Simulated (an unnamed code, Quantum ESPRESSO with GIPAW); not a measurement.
**CdF2: from the crystal structure to its NMR spectrum**

Wanted: NMR shieldings for each site of CdF2.

Solid-state NMR of this phase has given these values. 19F isotropic shift -190.7 ppm, in “NMR parameters in alkali, alkaline earth and rare earth fluorides from first principle calculations” (2011; arXiv:1105.1645), quoting earlier work. Shifts are on the scales named with the reference lines below.

Calculated with Quantum ESPRESSO with GIPAW 8.0dev (patched build); DFT, PBE, plane-wave PAW (pslibrary 1.0.0 recipes), scalar-relativistic, GIPAW; a patched development version of the program.

## (1) The starting structure

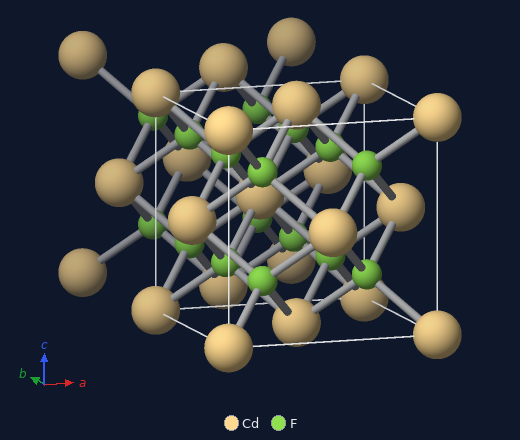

Start, viewed slightly off an axis; cadmium orange, fluorine green. 1×2×1 cells are drawn. This picture shows the conventional cell, with its axes. Some periodic images of atoms are drawn too.

The cell is an entry of the Crystallography Open Database.

## (2) The SCF step

The shielding is a linear response of the occupied states, which this run provides. It is converged far beyond what an energy needs, since the response uses the wavefunctions themselves. No empty states are asked for: the response is solved without them. The mesh has a spacing of 0.23 Å⁻¹ at most. The PAW files were made with ld1.x from the pslibrary 1.0.0 recipes, with GIPAW reconstruction switched on (the recipe of F slightly mended, as the packaged one fails to give a sound file).

Contents of scf.in:

```
&control
  calculation = 'scf'
  prefix = 'x'
  outdir = './tmp/'
  pseudo_dir = './'
/
&system
  ibrav = 0
  nat = 3
  ntyp = 2
  ecutwfc = 55
  ecutrho = 640
  nbnd = 13
/
&electrons
  conv_thr = 1.0d-10
  mixing_beta = 0.7
  electron_maxstep = 100
/
ATOMIC_SPECIES
  Cd 112.414 Cd.pbe-n-kjpaw_psl.1.0.0-gipaw.UPF
  F 18.998 F.pbe-n-kjpaw_psl.1.0.0-gipaw.UPF
CELL_PARAMETERS angstrom
  0.00000000 2.69400000 2.69400000
  2.69400000 0.00000000 2.69400000
  2.69400000 2.69400000 0.00000000
ATOMIC_POSITIONS crystal
  Cd 0.00000000 0.00000000 0.00000000
  F 0.75000000 0.75000000 0.75000000
  F 0.25000000 0.25000000 0.25000000
K_POINTS automatic
  9 9 9 0 0 0
```

Started as:

```
$ mpirun -np 4 pw.x -nk 4 -in scf.in > scf.out
```

The log of the run:

```text
[...]
as large as its charge; the limit is 4.5
     Functions over the limit replaced by smooth ones with the moment of the charge, as mend_augmentation asks: 1
     This moves results (see INPUT_PW). Waves and levels in the save fit builds from 8.0dev_s219 on
     using ibrav=0 with symmetry is DISCOURAGED, use correct ibrav instead

     bravais-lattice index     =            0
     lattice parameter (alat)  =       7.1997  a.u.
     unit-cell volume          =     263.8878 (a.u.)^3
     number of atoms/cell      =            3
     number of atomic types    =            2
     number of electrons       =        26.00
     number of Kohn-Sham states=           13
     kinetic-energy cutoff     =      55.0000  Ry
     charge density cutoff     =     640.0000  Ry
     scf convergence threshold =      1.0E-10
     mixing beta               =       0.7000
     number of iterations used =            8  plain     mixing
     Exchange-correlation= SLA-PW-PBX-PBC
                           (   1   4   3   4   0   0   0)
[...]
Cd               12.00   112.41400     Cd( 1.00)
     F                 7.00    18.99800     F ( 1.00)

     48 Sym. Ops., with inversion, found
[...]
number of k points=    35
[...]
Dense  grid:    72017 G-vectors     FFT dimensions: (  60,  60,  60)

     Smooth grid:    14361 G-vectors     FFT dimensions: (  36,  36,  36)

     Initial potential from superposition of free atoms

     starting charge      25.9951, renormalised to      26.0000
     Starting wfcs are   17 randomized atomic wfcs

     Self-consistent Calculation

     iteration #  1     ecut=    55.00 Ry     beta= 0.70
     Davidson diagonalization with overlap
     ethr =  1.00E-02,  avg # of iterations =  1.2

     total energy              =    -500.54672781 Ry
     estimated scf accuracy    <       0.31935321 Ry

     iteration #  2     ecut=    55.00 Ry     beta= 0.70
     Davidson diagonalization with overlap
     ethr =  1.23E-03,  avg # of iterations =  3.3

     total energy              =    -500.65527310 Ry
     estimated scf accuracy    <       0.24283607 Ry

     iteration #  3     ecut=    55.00 Ry     beta= 0.70
     Davidson diagonalization with overlap
     ethr =  9.34E-04,  avg # of iterations =  2.2

     total energy              =    -500.68995103 Ry
     estimated scf accuracy    <       0.00862655 Ry

[...]
total energy              =    -500.70079847 Ry
[...]
iteration # 14     ecut=    55.00 Ry     beta= 0.70
     Davidson diagonalization with overlap
     ethr =  8.31E-13,  avg # of iterations =  6.3

     total energy              =    -500.70079847 Ry
     estimated scf accuracy    <          2.3E-10 Ry

     iteration # 15     ecut=    55.00 Ry     beta= 0.70
     Davidson diagonalization with overlap
     ethr =  8.31E-13,  avg # of iterations =  2.0

     End of self-consistent calculation
     [one-electron energies left out]

!    total energy              =    -500.70079847 Ry
     total all-electron energy =    -11589.075707 Ry
     estimated scf accuracy    <          4.8E-11 Ry

     The total energy is the sum of the following terms:
     one-electron contribution =     -56.74663125 Ry
     hartree contribution      =      52.19627371 Ry
     xc contribution           =     -42.22312076 Ry
     ewald contribution        =    -145.92453765 Ry
     one-center paw contrib.   =    -308.00278253 Ry

     convergence has been achieved in  15 iterations
[...]
JOB DONE.
```

It took 14 s on 4 MPI ranks of Arm Neoverse V2, shared host; peak memory 0.54 GiB.

It converged in 15 cycles to an estimated accuracy of 5e-11 Ry, on 35 irreducible k-points.

## (3) Magnetic response

A uniform field breaks periodicity, so gipaw.x applies it as a wave of small q and takes the limit. It solves for the first-order states, builds the induced current and gets the field at each nucleus by Biot–Savart; the PAW spheres add what the smooth waves miss near the nuclei. pawproj makes the reconstruction use the PAW data sets' own projectors.

Contents of nmr.in:

```
&inputgipaw
  job = 'nmr'
  prefix = 'x'
  tmp_dir = './tmp/'
  restart_mode = 'from_scratch'
  verbosity = 'low'
  q_gipaw = 0.01
  spline_ps = .true.
  conv_threshold = 1.0d-14
  use_nmr_macroscopic_shape = .false.
  pawproj(1) = .true.
  pawproj(2) = .true.
/
```

Started as:

```
$ mpirun -np 4 gipaw.x -in nmr.in > nmr.out
```

The log of the run:

```text
[banner, memory and clock lines left out]
[a note of our patched build left out]

     Parallelizing q-star over 1 images

     IMPORTANT: XC functional enforced from input :
     Exchange-correlation= PBE
                           (   1   4   3   4   0   0   0)
     Any further DFT definition will be discarded
     Please, verify this is what you really want

     In Cd.pbe-n-kjpaw_psl.1.0.0-gipaw.UPF the largest augmentation function (projectors 1 and 4, L = 1) is 10.7 times
     as large as its charge; the limit is 4.5
     Functions over the limit replaced by smooth ones with the moment of the charge, as in the saved run: 1

[...]
alpha_pv=     41.5682 eV

     spline_ps is .false., expect some extrapolation errors

     q-space interpolation up to    66.00 Rydberg

     GIPAW job: nmr
     NMR macroscopic correction: no
[...]
Computing the magnetic susceptibility     isolve=0    ethr=  0.1000E-13
     Starting from scratch
     k-point #    1 of    35      pool #  1    cpu time:       0.7
[...]
End of magnetic susceptibility calculation

     f-sum rule (1st term):
           -20.4264         -0.0000         -0.0000
            -0.0000        -20.4264         -0.0000
            -0.0000         -0.0000        -20.4264

     f-sum rule (2nd term):
            -0.7460         -0.0000         -0.0000
            -0.0000         -0.7460          0.0000
            -0.0000          0.0000         -0.7460

     f-sum rule (should be   -21.1676):
           -21.1724         -0.0000         -0.0000
            -0.0000        -21.1724         -0.0000
            -0.0000         -0.0000        -21.1724

[... susceptibilities left out ...]
     Contributions to the NMR chemical shifts: -------------------------------

     Macroscopic shape contribution in ppm:                    0.00
             0.0000          0.0000          0.0000
             0.0000          0.0000          0.0000
             0.0000          0.0000          0.0000

     Core contribution in ppm:

     Atom  1  Cd  pos: (  0.000000  0.000000  0.000000)  core sigma:        4800.30
     Atom  2  F   pos: (  1.060660  1.060660  1.060660)  core sigma:         306.42
     Atom  3  F   pos: (  0.353553  0.353553  0.353553)  core sigma:         306.42

     Bare contribution in ppm:

     Atom  1  Cd  pos: (  0.000000  0.000000  0.000000)  bare sigma:          73.14
[...]
Atom  2  F   pos: (  1.060660  1.060660  1.060660)  bare sigma:          95.58
[...]
Atom  3  F   pos: (  0.353553  0.353553  0.353553)  bare sigma:          95.58
[...]
Diamagnetic contribution in ppm:

     Atom  1  Cd  pos: (  0.000000  0.000000  0.000000)  dia sigma:          91.39
[...]
Atom  2  F   pos: (  1.060660  1.060660  1.060660)  dia sigma:          42.80
[...]
Atom  3  F   pos: (  0.353553  0.353553  0.353553)  dia sigma:          42.80
[...]
Paramagnetic contribution in ppm:

     Atom  1  Cd  pos: (  0.000000  0.000000  0.000000)  para sigma:        1615.66
[...]
Atom  2  F   pos: (  1.060660  1.060660  1.060660)  para sigma:         240.90
[...]
Atom  3  F   pos: (  0.353553  0.353553  0.353553)  para sigma:         240.90
[...]
Paramagnetic US occ-occ contribution in ppm:

     Atom  1  Cd  pos: (  0.000000  0.000000  0.000000)  para_oo sigma:          -9.11
[...]
Atom  2  F   pos: (  1.060660  1.060660  1.060660)  para_oo sigma:          -5.60
[...]
Atom  3  F   pos: (  0.353553  0.353553  0.353553)  para_oo sigma:          -5.60
[...]
Paramagnetic US L_R Q_R contribution in ppm:

     Atom  1  Cd  pos: (  0.000000  0.000000  0.000000)  para_lq sigma:       -2592.29
[...]
Atom  2  F   pos: (  1.060660  1.060660  1.060660)  para_lq sigma:        -343.65
[...]
Atom  3  F   pos: (  0.353553  0.353553  0.353553)  para_lq sigma:        -343.65
[...]
Total NMR chemical shifts in ppm: ---------------------------------------
     (adopting the Simpson convention for anisotropy and asymmetry)-----------

     Atom  1  Cd  pos: (  0.000000  0.000000  0.000000)  Total sigma:        3979.09
          3979.0909         -0.0000         -0.0000
            -0.0000       3979.0909         -0.0000
            -0.0000         -0.0000       3979.0909

     Cd      1    anisotropy:     -0.00    eta:    0.0000
[...]
Atom  2  F   pos: (  1.060660  1.060660  1.060660)  Total sigma:         336.44
           336.4382          0.0000          0.0000
            -0.0000        336.4382         -0.0000
             0.0000         -0.0000        336.4382

     F       2    anisotropy:     -0.00    eta:    0.0000
[...]
Atom  3  F   pos: (  0.353553  0.353553  0.353553)  Total sigma:         336.44
[... its tensor is left out ...]
```

Run time: 2.4 min. Hardware: 4 MPI ranks; peak memory 0.4 GiB.

The f-sum rule is met to 0.0048 of 21.2 (0.02 %). Converged shieldings require that this miss be small, but a small miss does not prove them. This build smooths some augmentation functions of the files as it reads them, which, it says, moves results; by how much was not measured here.

From the symmetric part of each tensor, with principal values σ11 ≤ σ22 ≤ σ33: σ_iso is their mean, the span is σ33 − σ11 and the skew 3(σ_iso − σ22)/span. (gipaw.x prints an anisotropy in another convention.)

| site | atom no. | atoms in cell | σ_iso (ppm) | span (ppm) | skew |
| --- | --- | --- | --- | --- | --- |
| Cd | 1 | 1 | 3979 | 0 | - |
| F | 2 | 2 | 336.4 | 0.0 | - |

The macroscopic shape term is switched off. For a spherical sample the valence susceptibility of this run would add about 11 ppm to every site, a rough estimate, since the susceptibility converges slowly and lacks part of the PAW terms. Differences within the crystal don't depend on it, but shieldings of different compounds can't be compared to better than a few ppm without it.

Cd and F sit on cubic site symmetry, where the tensor must be isotropic.

How the isotropic values are made up (ppm). The core part is that of the free atom's core; bare is the current of the smooth valence states; the last two are what the PAW spheres add to the diamagnetic and the paramagnetic current:

```
site    core  bare  reconstruction, dia  reconstruction, para
  Cd  4800.3  73.1                 91.4                -985.7
   F   306.4  95.6                 42.8                -108.4
```

## (4) From shieldings to shifts

Spectra are read against a reference compound, and shifts rise as shieldings fall. A slope other than one corrects for the functional's tendency to overstate or understate differences of shielding.

Reference lines, from the same functional and files: 19F: δ = (115.6 − σ) / 1.183, zero at CFCl3, fitted to 6 measured values, from BaF2, KF, LiF, MgF2, NaF and ZnF2, with a scatter of 6.8 ppm r.m.s. (this compound left out) (CaF2 fall off this line, as semilocal functionals put their cations' empty d or f shells too low, and are left out), on σ without the shape term. Kinds of site that fitted badly were split off after the misses were seen, so the scatter is that of the points kept.

Covalently bonded atoms count as neighbours within 1.18 times the sum of their radii. Otherwise a cation's neighbours lie within 1.2 times its shortest bond (1.3 for large cations, each anion's radius taken off where they differ), and an anion's are the cations that count it.

```csv
site,atom no.,atoms in cell,surroundings,bonds (Å),δ_iso (ppm)
Cd,1,1,CdF8,2.333,-
F,2,2,bound to Cd4,2.333,-186.7
```

Simulated spectrum, 19F MAS at 30 kHz, 7.05 T (282.5 MHz), lines broadened by 2 ppm; rigid lattice, with dipolar and J couplings left out: a single narrow line at -186.7 ppm.

## (5) What the settings change

Each row names what was changed: another functional shows how far the paramagnetic term hangs on the exchange-correlation form; another cutoff tests the basis; another mesh tests the sampling of the zone.

Changes of σ_iso (ppm) against the run above (PBE, cutoffs 55 and 640 Ry, mesh 9×9×9, 11 min). Times are CPU times of pw.x and gipaw.x together, on 4 MPI ranks of Arm Neoverse V2, shared host; on a shared host they are rough. A run is marked as doubtful where the f-sum miss passes 0.015 electrons, or that much for each three atoms in larger cells (with Tl, Pb, Hg, Bi or Sn a third of that, or a mesh spacing over 0.26 Å⁻¹), or where the susceptibility is unphysically large.

```
                           run  CPU time  f-sum miss     Cd      F
                           LDA    10 min      0.0046  -89.4  -17.3
cutoffs 40 and 480 Ry (marked)   6.9 min       0.028   +1.9   +0.5
mesh 6×6×6 (coarse on purpose)     8 min      0.0053   -0.3   -1.0
                      Wu-Cohen    13 min      0.0046  -37.3   -7.2
         cutoffs 70 and 640 Ry    13 min      9.0e-4   +0.4   -0.2
```

The largest move is -89.4 ppm, on Cd, from LDA.

## (6) Calculated and measured

| quantity | site | measured | calculated | difference |
| --- | --- | --- | --- | --- |
| 19F isotropic shift (ppm) | F | -190.7 | -186.7 | +4.0 |

## (7) Outcome

| Item | Value |
| --- | --- |
| 19F shift | -186.7 ppm |
| 113Cd shielding without shape term | 3979 ppm |

What this shows: 19F has one site (bound to Cd4), with isotropic shift -186.7 ppm. Verdict on the shifts: 19F good, missed by 4 ppm at most, within the scatter of its line. Going to cutoffs 70 and 640 Ry changes no isotropic shielding by more than 0.38 ppm, so the main run is converged in that respect. A finer mesh was not carried through on these files. The cheaper run with mesh 6×6×6 takes about 75 % of the time and is off by 1.0 ppm on F. The largest change with the functional is 89.4 ppm in absolute shielding; part of that drops out once each functional has its own reference line. The scalar-relativistic files are used with non-relativistic response operators, which weighs most on the heavy atoms' own shieldings. This build of gipaw.x prints that it is not audited and that its numbers are no references by themselves. It also reports spline_ps as false although the input sets it; why was not traced.

[Banner, clock, file and message-heading lines were taken out of the pw.x and gipaw.x logs.]

[Logs are printed without paths, hosts, clocks, repeated set-up lines and the standing remarks that a program may print on its own settings, such as how far it seeks lower states.]

[Hosts, paths, dates, database ids (printed as entryN), source tags and the programs' standing remarks are cut or masked in the printed files.]

[Where no reference line passes its bar on scatter, no shift is given, so a measured shift of this compound may stand uncompared.]
